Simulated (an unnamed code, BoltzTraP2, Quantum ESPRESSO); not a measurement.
System: BN, space group Cm.

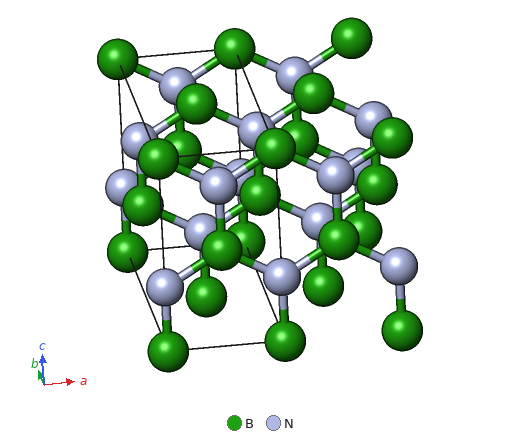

The structure (boron green, nitrogen light blue). 2×1×1 conventional cells are drawn. Some periodic images of atoms are drawn too.

```
B N
1.0
     2.48732   -0.00238    0.00207
    -1.23846    2.15708   -0.00190
    -0.62200   -1.07901    3.24741
B N
1 1
Direct
  0.00255 0.00225 0.99340
  0.33611 0.66868 0.99340
```

Method: DFT LDA, scalar-relativistic, plane waves, PseudoDojo norm-conserving pseudopotentials (unnamed code). Settings: cutoff 1142.88 eV, 10×10×10 k-mesh, fixed occupations. Semilocal functionals usually give gaps that are too small, and light masses that are too light along with them.

Give the Born charge (rows field, columns displacement) at this level of theory.

Neutrality makes the Born charges add up to zero. The most electronegative element, N, alone carries negative charge. Mean Born charge (rows field, columns displacement): B1 2.04, N2 -2.04 e.

Born charge (rows field, columns displacement) (e), principal values of the symmetric part by kind of site:

| atom | atoms with these values | low | middle | high | mean |
| --- | --- | --- | --- | --- | --- |
| B1 | 1 | 0.75 | 2.68 | 2.69 | 2.04 |
| N2 | 1 | -2.69 | -2.68 | -0.75 | -2.04 |

In full for B1:

```
2.68 0.00 0.00
0.00 2.69 0.00
0.00 0.00 0.75
```

Wall times in the study that this comes from, which may hold more runs than are used here (LDA, BN, 2 atoms), on shared hosts:

| program | run | k-mesh | cutoff | dense mesh | hardware | runs | wall time |
| --- | --- | --- | --- | --- | --- | --- | --- |
| unnamed code | SCF | 8×8×8 | 1142.9 eV | – | 4 threads of Arm Neoverse V2 | 1 | 1.8 s |
| unnamed code | relaxation of atoms | 10×10×10 | 1142.9 eV | – | 4 threads of Arm Neoverse V2 | 1 | 6.4 s |
| unnamed code | SCF, dense-mesh levels and bands, from a saved state | 10×10×10 | 1142.9 eV | 8×8×8 | 4 threads of Arm Neoverse V2 | 1 | 5.1 s |
| unnamed code | SCF and states at listed k-points, from a saved state | 10×10×10 | 1142.9 eV | – | 4 threads of Arm Neoverse V2 | 3 | 3.7 to 4.4 s each |
| unnamed code | relaxation of atoms and states at listed k-points | 8×8×8 | 1142.9 eV | – | 4 threads of Arm Neoverse V2 | 8 | 2.9 to 13 s each |
| unnamed code | DFPT phonons | 10×10×10 | 1142.9 eV | – | 4 threads of Arm Neoverse V2 | 1 | 49 s |

Each time is that of one step. Some steps read the files of earlier runs, which need not all be listed here.

[Launcher and loader lines and one remark on files are left out of these logs.]

[Logs are printed without paths, hosts, clocks, repeated set-up lines and the standing remarks that a program may print on its own settings, such as how far it seeks lower states.]

[Hosts, paths, dates, database ids (printed as entryN), source tags and the programs' standing remarks are cut or masked in the printed files.]

[This study's Quantum ESPRESSO runs used version 7.5.]
